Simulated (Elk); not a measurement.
Consider Ru (slab).

```
Ru
1.0
     2.70580    0.00000    0.00000
    -1.35290    2.34329    0.00000
     0.00000    0.00000   25.70475
Ru
6
Direct
  0.66667 0.33333 0.29177
  0.33333 0.66667 0.37506
  0.66667 0.33333 0.45835
  0.33333 0.66667 0.54165
  0.66667 0.33333 0.62494
  0.33333 0.66667 0.70823
```

Theory: Elk, Kohn-Sham DFT of a periodic cell, PBEsol, APW+lo.

> What will maps of the electron density and electron localisation function show?

Ru–Ru (2.71 Å): the density is about 0.39 e/Å³ at the midpoint; the ELF is about 0.30 at the midpoint: no localised pair shows between them.

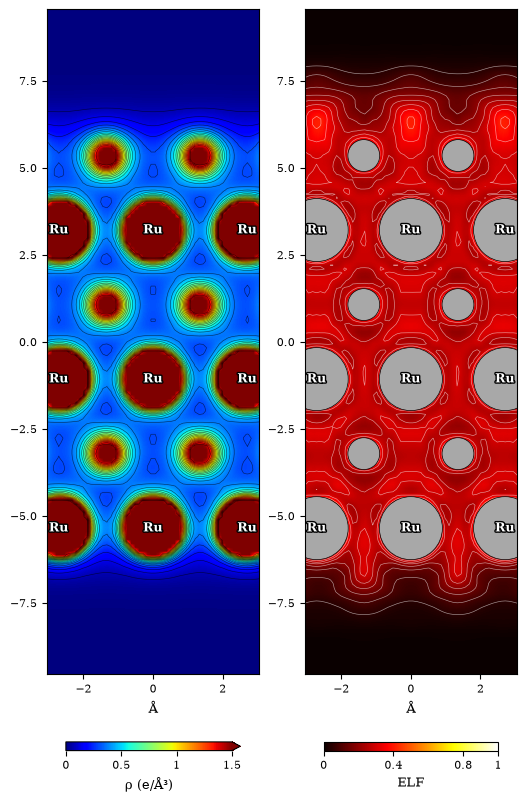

Computed electron density and electron localisation function on the (11̄0) plane of the calculation cell, a cut from vacuum to vacuum, in this order. Grey discs cover the atomic cores in the ELF map. Atoms just off the plane (Ru, 0.8 Å away) can leave unmarked features too.

Time and hardware: the Elk run behind this (6 atoms in its input) needed 77 s of wall time on 8 threads of Arm Neoverse V1. The command was `OMP_NUM_THREADS=8 elk`. The host was shared, so the time is rough.
